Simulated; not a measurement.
# How the atoms sit in MgS

MgS, hexagonal, space group P6₃mc (No. 186), with a = 3.985 Å and c = 6.359 Å. The picture shows the structure after relaxing cell and atoms with LDA.

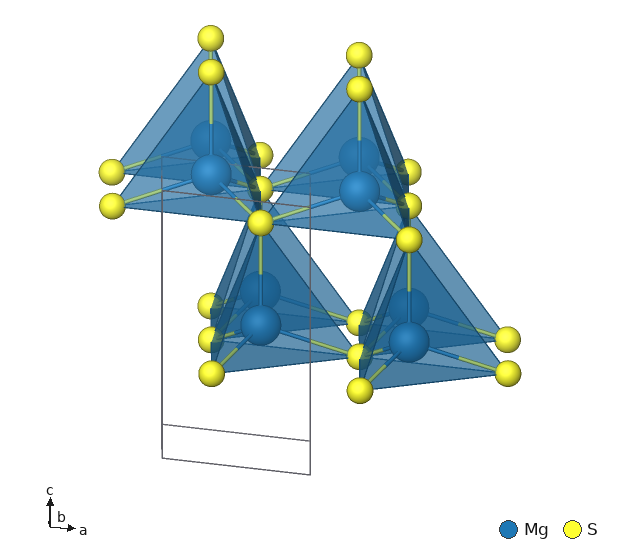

The Mg atoms sit inside the shaded polyhedra. The frame is the conventional cell. Atoms beyond the cell are drawn where they complete the neighbours of those inside.

Around each Mg lie four S, at the corners of a tetrahedron, 2.42–2.43 Å away. The MgS₄ tetrahedra share corners with one another. Each S is bound to four Mg. The bonds link all atoms into one three-dimensional net.

With 2 formula units in a cell of 87.5 Å³ the density is 2.14 g/cm³. MgS normally takes another structure (Fm3̄m).

The run (cell relaxation, LDA, MgS, 4 atoms, k-mesh 6×6×4, cutoff 420 eV) took 6.9 s on 2 threads of Arm Neoverse V1, shared host.
